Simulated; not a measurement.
# Rh: a test of stability by relaxation, part 2 of 4

The task, for Rh: disturb the structure and relax it again and break the symmetry and see whether a relaxation comes back.

DFT LDA, scalar-relativistic, plane waves, PAW. Earlier steps stand in the parts before.

### 6 Relaxing from there

Input file input.yaml:

```yaml
crystal:
  lattice:
    - [2.6699684043, 0.0, 0.0]
    - [-1.3349842021, 2.3122604654, 0.0]
    - [0.0, 0.0, 8.5977787203]
  atoms:
    - { symbol: Rh, position: [0.5545131134, 0.4289946833, 0.438727323] }
    - { symbol: Rh, position: [0.7788202199, 0.2376719833, 0.811272677] }
    - { symbol: Rh, position: [0.4400463933, 0.6800147393, 0.1078949705] }
    - { symbol: Rh, position: [0.2266202733, 0.653318594, 0.6421050295] }
basis:
  ecutwfc: 420
kpoints:
  mp_grid: { grid: [12, 12, 4] }
hamiltonian:
  xc: lda
scf:
  occupations: { method: gaussian, width: 0.15 }
output:
  forces: true
  stress: true
  eigenvalues: true
  write_density: true
  write_potential: true
  elf: true
  volumetric_format: npy
relax:
  adjacent_minimum: "off"
  f_tol: 0.01
  max_steps: 80
  cell: { stress_tol: 0.1 }
```

Run with:

```
> dft run input.yaml --threads 1 --pin off --max-ram 2560MiB --backend cpu --events-out ev --progress --plain --runs-dir out
```

Output:

```text
Warning: RAYON_NUM_THREADS=1 ignored (pool sized by the plan → 1); use --threads N
Engine: dft, x86_64-unknown-linux-gnu
Pseudopotentials: kind: paw
Pseudopotential: Rh, paw, valence charge 17, recommended cutoff 420 eV (normal), Rh.paw
Functional definition: SPW92
  exchange = slater_x
  correlation = pw_c
Crystal: 4 atoms, lattice volume = 53.080 Å³
Basis set: ecut = 420 eV, 1067 PW (Γ)
Bands: 41, of which v1, the nominal top of the filled ones, is band 34 counted from 1 (33 counted from 0)
Symmetry: 1 space group operations
Space group: P1 (ITA 1), of the structure as read, at distance tolerance 3.8e-5 Å
k-points: 292 of 576 (time reversal used)
Non-local potential: Rh, projectors of the file, l = 0: 3, l = 1: 2, l = 2: 2, l = 3: 1
PAW form: soft (Blöchl's): semilocal exchange-correlation on the pseudo side does not see the compensation charge
PAW frozen core: Rh, regenerated for the run's functional, and the local potential with it (the file was generated under x = pbe(κ = 0.804, μ = 0.2195149727645171), c = pbe(β = 0.06672455060314922))
PAW one-centre angular grid: Rh, 590 points (default); XC on 64 Gauss nodes
Initial density: superposition of atomic densities (neutral atoms: chi_scale 0, normalization atom), corrected by the library's trained network
Initial wavefunctions: pseudopotential atomic-orbital guess
Functional: x = slater, c = lda
SCF iter   1: F=—  HF=-25105.182109 eV  |F-HF|=—  |Δ(HF+E_count)|=         —  Δρ=4.30e-2  dr2=4.70e0  ethr=1.77e-3  ⟨swp⟩=5.9  Hψ=46014  notcnv=0  defer=5
preconditioner: auto → Kerker (q_TF=auto, 2.843 Å⁻¹)  [metal: Δε(μ)=0.003 eV  Ē_g=7.554 eV  σ=0.150 eV  W_gap=0.01  n_scr=24 (ndim 8)  ℏωp=30.6 eV  f_vac=0.000  D(μ)=6.64/eV (n_scr^D=84)]
SCF iter   2: F=—  HF=-25105.090884 eV  |F-HF|=—  |Δ(HF+E_count)|=   9.12e-2  Δρ=2.03e-2  dr2=1.36e0  ethr=1.77e-3  ⟨swp⟩=1.0  Hψ=14308  notcnv=0  defer=5
SCF iter   3: F=—  HF=-25105.039959 eV  |F-HF|=—  |Δ(HF+E_count)|=   5.09e-2  Δρ=4.86e-3  dr2=1.19e-1  ethr=1.77e-3  ⟨swp⟩=1.0  Hψ=11729  notcnv=0  defer=5
SCF iter   4: F=—  HF=-25105.035490 eV  |F-HF|=—  |Δ(HF+E_count)|=   4.47e-3  Δρ=1.78e-3  dr2=5.85e-3  ethr=1.75e-4  ⟨swp⟩=1.0  Hψ=12060  notcnv=0  defer=6
SCF iter   5: F=—  HF=-25105.035119 eV  |F-HF|=—  |Δ(HF+E_count)|=   3.71e-4  Δρ=5.03e-4  dr2=1.93e-4  ethr=8.61e-6  ⟨swp⟩=1.0  Hψ=12403  notcnv=0  defer=18
SCF iter   6: F=—  HF=-25105.035117 eV  |F-HF|=—  |Δ(HF+E_count)|=   2.43e-6  Δρ=1.48e-4  dr2=1.72e-5  ethr=2.83e-7  ⟨swp⟩=2.0  Hψ=13360  notcnv=0  defer=22
SCF iter   7: F=—  HF=-25105.035116 eV  |F-HF|=—  |Δ(HF+E_count)|=   3.49e-7  Δρ=5.73e-5  dr2=2.29e-6  ethr=2.53e-8  ⟨swp⟩=2.1  Hψ=14500  notcnv=0  defer=79
SCF iter   8: F=—  HF=-25105.035116 eV  |F-HF|=—  |Δ(HF+E_count)|=   2.18e-7  Δρ=1.80e-5  dr2=6.94e-7  ethr=3.37e-9  ⟨swp⟩=1.4  Hψ=12073  notcnv=0  defer=79
SCF iter   9: F=-25105.035116 eV  HF=-25105.035116 eV  |F-HF|=2.54e-8  |Δ(HF+E_count)|=   4.30e-8  Δρ=7.54e-6  dr2=3.23e-8  ethr=1.47e-10  ⟨swp⟩=11.6  Hψ=82878  notcnv=0
SCF 1 converged in 9 iterations: F = -25105.035116 eV  dr2 = 3.23e-8
relax step   1: F+E_penalty+E_count = -25105.03511604 eV  Δ(F+E_penalty+E_count) = +0.000e0 eV  max|allowed force component| = 2.534e1 eV/Å  Δτ_max = 0.0000 Å  P = +90.261 GPa  Ω = 53.080 Å³  (9 SCF iters, dr2 threshold 1.00e-7 eV, accepted)
Crystal: 4 atoms, lattice volume = 55.977 Å³
Basis set: ecut = 420 eV, 1095 PW (Γ)
Initial density: handed on by an earlier stage of this run
Initial wavefunctions: those handed on with the density
iter 1 solved again at ethr=1.50e-3 eV; its pass at ethr=3.10e-3 eV (dr2=1.02e0 eV) is discarded
SCF iter   1: F=—  HF=-25111.129001 eV  |F-HF|=—  |Δ(HF+E_count)|=         —  Δρ=4.71e-2  dr2=1.01e0  ethr=1.50e-3  ⟨swp⟩=1.0  Hψ=54334  notcnv=0
preconditioner: auto → Kerker (q_TF=auto, 2.818 Å⁻¹)  [metal: Δε(μ)=0.002 eV  Ē_g=6.676 eV  σ=0.150 eV  W_gap=0.01  n_scr=24 (ndim 8)  ℏωp=29.8 eV  f_vac=0.000  D(μ)=7.84/eV (n_scr^D=112)]
SCF iter   2: F=—  HF=-25111.064679 eV  |F-HF|=—  |Δ(HF+E_count)|=   6.43e-2  Δρ=2.21e-2  dr2=2.70e-1  ethr=1.49e-3  ⟨swp⟩=1.0  Hψ=11979  notcnv=0
SCF iter   3: F=—  HF=-25111.044031 eV  |F-HF|=—  |Δ(HF+E_count)|=   2.06e-2  Δρ=3.34e-3  dr2=1.38e-2  ethr=3.97e-4  ⟨swp⟩=1.0  Hψ=11972  notcnv=0
SCF iter   4: F=—  HF=-25111.043286 eV  |F-HF|=—  |Δ(HF+E_count)|=   7.45e-4  Δρ=8.04e-4  dr2=2.28e-3  ethr=2.03e-5  ⟨swp⟩=1.0  Hψ=11974  notcnv=0
SCF iter   5: F=—  HF=-25111.043192 eV  |F-HF|=—  |Δ(HF+E_count)|=   9.34e-5  Δρ=4.22e-4  dr2=3.42e-4  ethr=3.35e-6  ⟨swp⟩=1.0  Hψ=11976  notcnv=0
SCF iter   6: F=—  HF=-25111.043177 eV  |F-HF|=—  |Δ(HF+E_count)|=   1.53e-5  Δρ=1.27e-4  dr2=1.05e-5  ethr=5.04e-7  ⟨swp⟩=1.0  Hψ=11980  notcnv=0
SCF iter   7: F=—  HF=-25111.043177 eV  |F-HF|=—  |Δ(HF+E_count)|=   1.27e-7  Δρ=5.36e-5  dr2=1.30e-6  ethr=1.55e-8  ⟨swp⟩=2.2  Hψ=15068  notcnv=0
SCF iter   8: F=-25111.043177 eV  HF=-25111.043177 eV  |F-HF|=1.11e-7  |Δ(HF+E_count)|=   8.81e-8  Δρ=1.32e-5  dr2=1.45e-7  ethr=5.88e-10  ⟨swp⟩=9.9  Hψ=81729  notcnv=0
SCF 2 converged in 8 iterations: F = -25111.043177 eV  dr2 = 1.45e-7
relax step   2: F+E_penalty+E_count = -25111.04317707 eV  Δ(F+E_penalty+E_count) = -6.008e0 eV  max|allowed force component| = 8.503e0 eV/Å  Δτ_max = 0.1948 Å  P = +22.468 GPa  Ω = 55.977 Å³  energy of the carried Pulay correction = -2.730e-3 eV  (8 SCF iters, dr2 threshold 4.00e-7 eV, accepted)
Crystal: 4 atoms, lattice volume = 53.863 Å³
Basis set: ecut = 420 eV, 1077 PW (Γ)
iter 1 solved again at ethr=1.71e-3 eV; its pass at ethr=3.10e-3 eV (dr2=1.16e0 eV) is discarded
SCF iter   1: F=—  HF=-25113.169016 eV  |F-HF|=—  |Δ(HF+E_count)|=         —  Δρ=3.96e-2  dr2=1.16e0  ethr=1.71e-3  ⟨swp⟩=1.0  Hψ=53196  notcnv=0
preconditioner: auto → Kerker (q_TF=auto, 2.836 Å⁻¹)  [metal: Δε(μ)=0.001 eV  Ē_g=6.780 eV  σ=0.150 eV  W_gap=0.00  n_scr=24 (ndim 8)  ℏωp=30.4 eV  f_vac=0.000  D(μ)=6.96/eV (n_scr^D=96)]
SCF iter   2: F=—  HF=-25113.104700 eV  |F-HF|=—  |Δ(HF+E_count)|=   6.43e-2  Δρ=1.94e-2  dr2=3.40e-1  ethr=1.71e-3  ⟨swp⟩=1.0  Hψ=11972  notcnv=0
SCF iter   3: F=—  HF=-25113.080503 eV  |F-HF|=—  |Δ(HF+E_count)|=   2.42e-2  Δρ=3.10e-3  dr2=1.54e-2  ethr=5.00e-4  ⟨swp⟩=1.0  Hψ=11972  notcnv=0
SCF iter   4: F=—  HF=-25113.079563 eV  |F-HF|=—  |Δ(HF+E_count)|=   9.41e-4  Δρ=8.29e-4  dr2=1.94e-3  ethr=2.26e-5  ⟨swp⟩=1.0  Hψ=11972  notcnv=0
SCF iter   5: F=—  HF=-25113.079473 eV  |F-HF|=—  |Δ(HF+E_count)|=   8.90e-5  Δρ=3.45e-4  dr2=2.29e-4  ethr=2.85e-6  ⟨swp⟩=1.0  Hψ=11973  notcnv=0
SCF iter   6: F=—  HF=-25113.079458 eV  |F-HF|=—  |Δ(HF+E_count)|=   1.57e-5  Δρ=1.06e-4  dr2=3.98e-6  ethr=3.37e-7  ⟨swp⟩=1.0  Hψ=12001  notcnv=0
SCF iter   7: F=-25113.079458 eV  HF=-25113.079458 eV  |F-HF|=2.24e-7  |Δ(HF+E_count)|=   4.52e-7  Δρ=2.59e-5  dr2=3.53e-7  ethr=5.88e-10  ⟨swp⟩=11.1  Hψ=88787  notcnv=0
SCF 3 converged in 7 iterations: F = -25113.079458 eV  dr2 = 3.53e-7
relax step   3: F+E_penalty+E_count = -25113.07945799 eV  Δ(F+E_penalty+E_count) = -2.036e0 eV  max|allowed force component| = 3.958e0 eV/Å  Δτ_max = 0.1947 Å  P = +11.216 GPa  Ω = 53.863 Å³  energy of the carried Pulay correction = -7.531e-4 eV  (7 SCF iters, dr2 threshold 4.00e-7 eV, accepted)
[... 12 lines left out ...]
relax step   4: F+E_penalty+E_count = -25113.90650610 eV  Δ(F+E_penalty+E_count) = -8.270e-1 eV  max|allowed force component| = 1.005e0 eV/Å  Δτ_max = 0.1946 Å  P = +10.986 GPa  Ω = 52.215 Å³  energy of the carried Pulay correction = +8.444e-4 eV  (7 SCF iters, dr2 threshold 4.00e-7 eV, accepted)
[... 12 lines left out ...]
relax step   5: F+E_penalty+E_count = -25114.27064295 eV  Δ(F+E_penalty+E_count) = -3.641e-1 eV  max|allowed force component| = 7.742e-1 eV/Å  Δτ_max = 0.2000 Å  P = +7.563 GPa  Ω = 52.152 Å³  energy of the carried Pulay correction = +9.063e-4 eV  (7 SCF iters, dr2 threshold 4.00e-7 eV, accepted)
[... 13 lines left out ...]
relax step   6: F+E_penalty+E_count = -25114.40311015 eV  Δ(F+E_penalty+E_count) = -1.325e-1 eV  max|allowed force component| = 6.086e-1 eV/Å  Δτ_max = 0.1961 Å  P = +4.791 GPa  Ω = 52.417 Å³  energy of the carried Pulay correction = +6.453e-4 eV  (8 SCF iters, dr2 threshold 4.00e-7 eV, accepted)
[... 11 lines left out ...]
relax step   7: F+E_penalty+E_count = -25114.46672588 eV  Δ(F+E_penalty+E_count) = -6.362e-2 eV  max|allowed force component| = 1.875e-2 eV/Å  Δτ_max = 0.0864 Å  P = -0.887 GPa  Ω = 53.259 Å³  energy of the carried Pulay correction = -1.734e-4 eV  (7 SCF iters, dr2 threshold 4.00e-7 eV, accepted)
[... 12 lines left out ...]
relax step   8: F+E_penalty+E_count = -25114.46777326 eV  Δ(F+E_penalty+E_count) = -1.047e-3 eV  max|allowed force component| = 1.426e-3 eV/Å  Δτ_max = 0.0046 Å  P = -0.012 GPa  Ω = 53.111 Å³  energy of the carried Pulay correction = -3.006e-5 eV  (6 SCF iters, dr2 threshold 4.00e-7 eV, accepted)
[... 13 lines left out ...]
relax step   9: F+E_penalty+E_count = -25114.46779590 eV  Δ(F+E_penalty+E_count) = -2.263e-5 eV  max|allowed force component| = 4.867e-4 eV/Å  Δτ_max = 0.0001 Å  P = +0.002 GPa  Ω = 53.109 Å³  energy of the carried Pulay correction = -2.793e-5 eV  (6 SCF iters, accepted)
Initial wavefunctions: pseudopotential atomic-orbital guess (no wavefunctions were taken with the density)
iter 1 solved again at ethr=5.34e-8 eV; its pass at ethr=3.10e-3 eV (dr2=3.63e-5 eV) is discarded
SCF iter   1: F=—  HF=-25114.467812 eV  |F-HF|=—  |Δ(HF+E_count)|=         —  Δρ=4.93e-6  dr2=1.16e-9  ethr=5.34e-8  ⟨swp⟩=3.2  Hψ=69211  notcnv=0
eigensolver tolerance schedule: the retry pair's looser diagonalisation over-reported the residual by 31450.60 of it (diagonalisation noise at 1.18 of the residual, at the tolerance the schedule requests for it); recorded, not acted on — ethr = c·dr2/N_el stays at c = 1.0e-1
SCF iter   2: F=—  HF=-25114.467813 eV  |F-HF|=—  |Δ(HF+E_count)|=   4.91e-7  Δρ=2.44e-6  dr2=2.48e-10  ethr=1.70e-12  ⟨swp⟩=3.5  Hψ=32748  notcnv=0
iter 3 did not close the SCF: its close was put off for the readings that it lacked (scf_convergence_deferred on its scf_iter line)
SCF iter   3: F=-25114.467813 eV  HF=-25114.467813 eV  |F-HF|=2.91e-11  |Δ(HF+E_count)|=  2.47e-10  Δρ=5.98e-7  dr2=2.04e-11  ethr=1.00e-12  ⟨swp⟩=1.0  Hψ=11972  notcnv=0
iter 4 did not close the SCF: its close was put off for the readings that it lacked (scf_convergence_deferred on its scf_iter line)
SCF iter   4: F=-25114.467813 eV  HF=-25114.467813 eV  |F-HF|=3.64e-12  |Δ(HF+E_count)|=  3.27e-11  Δρ=8.48e-8  dr2=8.60e-13  ethr=1.00e-12  ⟨swp⟩=1.0  Hψ=11972  notcnv=0
iter 5 did not close the SCF: its close was put off for the readings that it lacked (scf_convergence_deferred on its scf_iter line)
SCF iter   5: F=-25114.467813 eV  HF=-25114.467813 eV  |F-HF|=0.00e0  |Δ(HF+E_count)|=  3.64e-12  Δρ=1.63e-8  dr2=3.90e-14  ethr=1.00e-12  ⟨swp⟩=1.0  Hψ=11972  notcnv=0
iter 6 did not close the SCF: its close was put off for the readings that it lacked (scf_convergence_deferred on its scf_iter line)
SCF iter   6: F=-25114.467813 eV  HF=-25114.467813 eV  |F-HF|=7.28e-12  |Δ(HF+E_count)|=    0.00e0  Δρ=4.94e-9  dr2=1.01e-14  ethr=1.00e-12  ⟨swp⟩=1.0  Hψ=11972  notcnv=0
SCF iter   7: F=-25114.467813 eV  HF=-25114.467813 eV  |F-HF|=3.64e-12  |Δ(HF+E_count)|=  3.64e-12  Δρ=1.84e-9  dr2=1.19e-15  ethr=1.00e-12  ⟨swp⟩=2.1  Hψ=30690  notcnv=0
SCF 10 converged in 7 iterations: F = -25114.467813 eV  dr2 = 1.19e-15
relax step  10: F+E_penalty+E_count = -25114.46781287 eV  Δ(F+E_penalty+E_count) = -1.697e-5 eV  max|allowed force component| = 4.864e-4 eV/Å  Δτ_max = 0.0000 Å  P = -0.057 GPa  Ω = 53.109 Å³  stress off target by 7.27e-2 GPa  SCF on the basis re-selected at this cell (its energy is not comparable with the rows above)  (7 SCF iters)
basis re-selected at this cell: Δ(F+E_penalty+E_count) = -1.697e-5 eV, ΔP = -0.059 GPa vs the last step (what re-selecting the basis moved, of the pressure what is left beyond the Pulay correction that the steps carried, after the strain that the cell walked since its last selection, with what the two solves' SCF thresholds leave and, on support functions, any second-order correction that the steps lacked; it is no measure of the basis error at this ecutwfc). This SCF's stress stands 7.27e-2 GPa from its target on what of the cell is left free (relax.cell.stress_tol is 1.00e-1 GPa) and its largest allowed force component is 4.86e-4 eV/Å (relax.f_tol is 1.00e-2 eV/Å): within both
SCF converged after 7 iterations
Free energy (F): -25114.467813 eV
Harris-Foulkes:  -25114.467813 eV  (|F-HF|=3.64e-12)
Internal energy: -25114.396687 eV  (E = F + TS)
E sigma→0 (E₀):  -25114.432250 eV
Entropy (-TS):   -0.071126 eV (-17.782 meV/atom)
Fermi energy:    23.193711 eV
--- Per-component energies (eV) ---
  E_band       = -298.872055
  E_kinetic    = 2298.934340
  E_local      = -6103.793936  (includes V_loc(G=0)·N_el)
  E_nonlocal   = 1441.218855
  E_hartree    = 2138.285722
  E_xc         = -884.673223
  E_vxc        = -1115.537549  (∫ρ·V_xc dr)
  E_paw        = -13855.494447  (= ΣΔE_a)
  E_vpaw       = -1096.268147  (= ΣTr[D̂ρ^β])
  E_aug_tail   = 0.002936  (compensation charges beyond the density's cutoff)
  E_ewald      = -10151.366863
  E_core_change = 2.489929  (= ΣΔE_core)
  E_smearing   = -0.071126  (= −TS)
  E_closure    = -0.000000  (closes the sum)
  Σ components = -25114.467813   (vs F -25114.467813, Δ=0.00e0)
--- Forces (eV/Å), atoms counted from 1 ---
  atom   1  Rh    -0.00041281     0.00048637     0.00001486
  atom   2  Rh    -0.00035194     0.00039009     0.00011188
  atom   3  Rh     0.00036742    -0.00045306     0.00005104
  atom   4  Rh     0.00039733    -0.00042340    -0.00017778
  max |Σ_I F_I| component: 3.71e-10 eV/Å
--- Stress (GPa, compression-positive) ---
       -0.063426       0.009388      -0.005136
        0.009388      -0.043556       0.004767
       -0.005136       0.004767      -0.064806
  P = ⅓ Tr σ = -0.0573 GPa (-0.573 kbar)
--- Band table (eV; the first three rows and the last of 292) ---
  k-point 0: bands = ["-55.7305", "-55.6615", "-55.6615", "-55.5918", "-24.0730", "-23.6525", "-23.6525", "-23.3307", "-23.3307", "-23.2701", "-23.2700", "-23.2700", "-23.2700", "-23.2155", "-23.2089", "-23.2089", "14.7736", "16.6228", "16.6461", "16.6461", "19.7718", "19.7718", "19.8365", "19.8365", "19.8376", "19.8376", "19.8939", "19.9530", "19.9541", "20.5160", "20.5172", "21.1471", "21.1473", "22.7308", "22.7309", "22.7315", "22.7317", "23.3390", "23.3397", "23.8345", "32.0959"]
  k-point 1: bands = ["-55.7253", "-55.6880", "-55.6349", "-55.5971", "-24.0415", "-23.8153", "-23.4874", "-23.3261", "-23.3261", "-23.2933", "-23.2933", "-23.2494", "-23.2467", "-23.2467", "-23.2136", "-23.2135", "14.9398", "16.0684", "16.6696", "16.8491", "19.5476", "19.7508", "19.7519", "19.8265", "19.8804", "19.8815", "20.0158", "20.0170", "20.4368", "20.4381", "20.6272", "21.3337", "21.3338", "22.2658", "22.2658", "23.0777", "23.0780", "23.2350", "23.3317", "23.3324", "32.8871"]
  k-point 2: bands = ["-55.7103", "-55.7103", "-55.6123", "-55.6123", "-23.9515", "-23.9514", "-23.3453", "-23.3453", "-23.3130", "-23.3130", "-23.3130", "-23.3130", "-23.2269", "-23.2269", "-23.2268", "-23.2268", "15.4091", "15.4092", "16.7812", "16.7813", "19.6646", "19.6646", "19.7749", "19.7749", "19.7760", "19.7760", "20.2413", "20.2413", "20.2425", "20.2425", "21.7626", "21.7626", "21.7626", "21.7627", "21.9379", "21.9379", "23.2686", "23.2687", "23.2691", "23.2692", "34.7524"]
  k-point 291: bands = ["-55.5932", "-55.5932", "-55.5611", "-55.5611", "-24.0089", "-24.0089", "-23.8990", "-23.8990", "-23.5826", "-23.5825", "-23.4887", "-23.4887", "-23.3994", "-23.3994", "-23.3464", "-23.3464", "16.5599", "16.5599", "16.9312", "16.9313", "18.3548", "18.3548", "18.5080", "18.5080", "20.1391", "20.1392", "21.0452", "21.0452", "22.9798", "22.9798", "23.1507", "23.1507", "23.7613", "23.7613", "23.9413", "23.9413", "25.3328", "25.3328", "27.7898", "27.7898", "33.1452"]
--- Relaxed structure (9 steps of the walk, 9 accepted, 1 SCFs on fresh bases) ---
  F+E_penalty+E_count = -25114.46781287 eV   max|allowed force component| = 4.864e-4 eV/Å   (the final SCF, on the basis selected at the relaxed cell)
  cell:  # Å, volume = 53.1086 Å³
    - [2.6675472972812413, -6.360331623808691e-5, 8.137413180227172e-5]
    - [-1.3338287306782926, 2.3100805331789624, -0.00010607252573338602]
    - [0.0002620393476063949, -0.00024312560093812894, 8.618504083332414]
  atoms:
    - { symbol: Rh, position: [0.66666984918086, 0.33331529454267794, 0.37500004814864907] }
    - { symbol: Rh, position: [0.6666694029079043, 0.3333246041414534, 0.8749993795404829] }
    - { symbol: Rh, position: [0.3333323398688915, 0.6666814848813979, 0.12499949774334168] }
    - { symbol: Rh, position: [0.33332840794234403, 0.66667861633447, 0.6250010745675265] }
```

It took 3.1 min on 1 thread of AMD EPYC 9R45 (Zen 5), shared host; peak memory 0.74 GiB.

Relaxation path:

```
step  energy from step 1 (eV/cell)  largest force component (eV/Å)  pressure (GPa)  volume (Å³)
   1                        0.0000                         25.3359           90.26        53.08
   2                       -6.0081                          8.5034           22.47        55.98
   3                       -8.0443                          3.9575           11.22        53.86
   4                       -8.8714                          1.0054           10.99        52.21
   5                       -9.2355                          0.7742            7.56        52.15
   6                       -9.3680                          0.6086            4.79        52.42
   7                       -9.4316                          0.0187           -0.89        53.26
   8                       -9.4327                          0.0014           -0.01        53.11
   9                       -9.4327                          0.0005            0.00        53.11
  10                       -9.4327                          0.0005           -0.06        53.11
```

Step 1 is the start. Step 10 repeats the geometry before it on a plane-wave basis chosen anew for that cell, so its energy need not be comparable with the rows above.

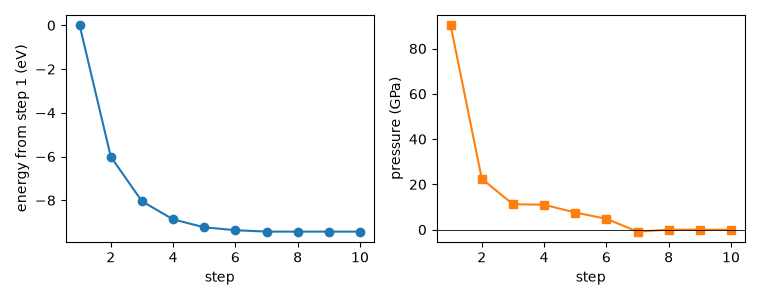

Energy and pressure along the relaxation.

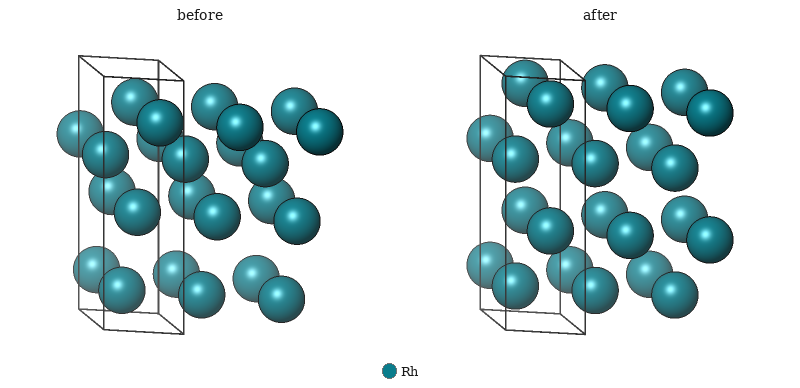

The structure before (left) and after (right) the relaxation, drawn at the same scale.

|  | before | after | change |
| --- | --- | --- | --- |
| a (Å) | 2.670 | 2.668 | -0.1 % |
| b (Å) | 2.670 | 2.668 | -0.1 % |
| c (Å) | 8.598 | 8.619 | +0.2 % |
| volume (Å³/atom) | 13.27 | 13.28 | +0.1 % |
| shortest distance (Å) | 1.857 | 2.648 | +42.6 % |
| space group (0.01 Å) | P1 | P6_3/mmc | changed |

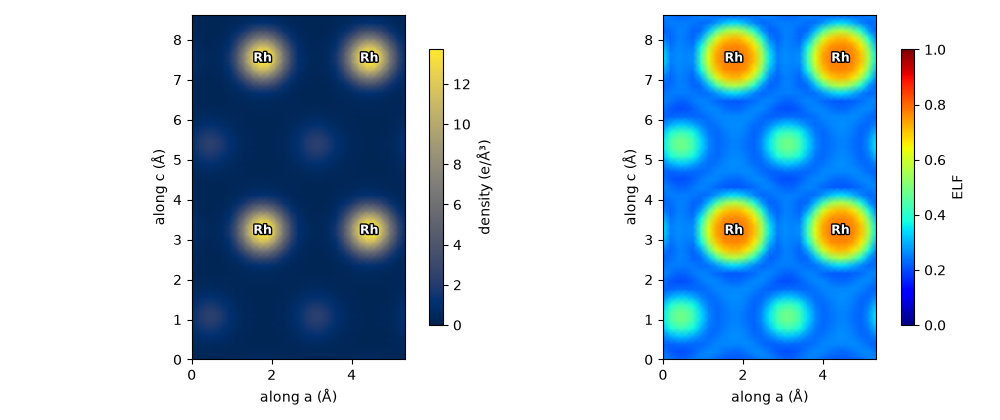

Density (left) and ELF (right) in a lattice plane of the grid's cell (edges 2.67 and 8.62 Å, at 0.333 of the third edge), which holds Rh. Only atoms in the plane are labelled. Both are smooth fields of the valence electrons: close to the nuclei they are not physical.

(Part 2 of 4 ends here.)
